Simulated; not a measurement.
Single-point calculation, with input and output: CH₅B₂N

The run: single-point calculation of CH₅B₂N. Method and program: RKS B3LYP-D4/def2-TZVPP.

The geometry comes from this level: PBE0-D4/def2-TZVP.

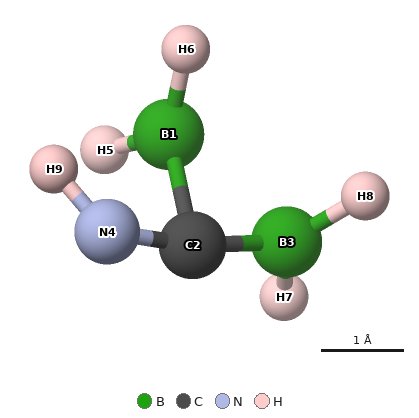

The structure (ball-and-stick view, seen at a tilt; atoms are numbered from 1 in the order of the input). Bond lengths as drawn: B–C 1.45 to 1.72 Å, B–H 1.19 Å, C–N 1.22 Å and H–N 1.04 Å.

## Results in brief

| quantity | value |
| --- | --- |
| outcome | converged |
| total energy | −3960.7085 eV |
| mean-field energy | −3960.4689 eV |
| dispersion energy | −0.2396 eV |
| SCF solution under orbital rotations | stable |
| hardware | 2 threads of Arm Neoverse V2, 95 GiB of memory available, shared host |
| wall time | 2.5 s (CPU time 4.9 s) |
| peak memory | 0.35 GiB |

## Input file
```yaml
crystal:
  periodic: [false, false, false]
  atoms:
    - {symbol: B, position_ang: [0.412240, 0.792477, -0.188906]}
    - {symbol: C, position_ang: [-0.437472, -0.571365, 0.424094]}
    - {symbol: B, position_ang: [0.816021, -1.129707, -0.041145]}
    - {symbol: N, position_ang: [-1.400760, 0.117374, 0.737260]}
    - {symbol: H, position_ang: [0.046210, 1.160195, -1.259063]}
    - {symbol: H, position_ang: [0.898577, 1.485636, 0.646225]}
    - {symbol: H, position_ang: [0.836318, -1.581485, -1.145282]}
    - {symbol: H, position_ang: [1.689584, -1.255550, 0.761776]}
    - {symbol: H, position_ang: [-1.439297, 1.140151, 0.580341]}
basis:
  gaussian: {orbitals: def2-TZVPP}
hamiltonian: {xc: {name: B3LYP}, dispersion: d4}
```

Command:
```bash
dft run in.yaml --threads 2 --pin off --events-out ev --progress --plain --max-ram 4352MiB
```

## The program's output
```
Functional definition: B3LYP
  name "B3LYP"
  cite "Stephens, Devlin, Chabalowski & Frisch, J. Phys. Chem. 98, 11623 (1994) doi:10.1021/j100096a001"
  cite "Becke, Phys. Rev. A 38, 3098 (1988) doi:10.1103/PhysRevA.38.3098"
  cite "Lee, Yang & Parr, Phys. Rev. B 37, 785 (1988) doi:10.1103/PhysRevB.37.785"
  cite "Vosko, Wilk & Nusair, Can. J. Phys. 58, 1200 (1980) doi:10.1139/p80-159"
  parameter a0 = 0.2
  parameter ax = 0.72
  parameter ac = 0.81
  exchange = (1 - a0 - ax)*slater_x + ax*b88_x + a0*exact_x
  correlation = (1 - ac)*vwn_rpa_c + ac*lyp_c
968 factors; their error is unknown
mean field evaluation 1: about -3955.5399 eV, gradient 4.5e1 eV
mean field evaluation 2: about -3954.3390 eV, gradient 5.0e1 eV
mean field evaluation 4: about -3960.4044 eV, gradient 5.1e0 eV
mean field evaluation 8: about -3960.4719 eV, gradient 2.7e-1 eV
mean field evaluation 16: about -3960.4687 eV, gradient 1.2e-4 eV
mean field -3960.46866629 eV, -145.5445389840 hartree, gradient 4.1e-5 eV, S^2 0.000000; 0 other end points of the search recorded, 0 dependent functions left out
reference -3960.46891652 eV, -145.5445481798 hartree; 14, 14 occupied and 180, 180 virtual orbitals, 968 factors
Total energy: -3960.70854675 eV, -145.5533544285 hartree
```
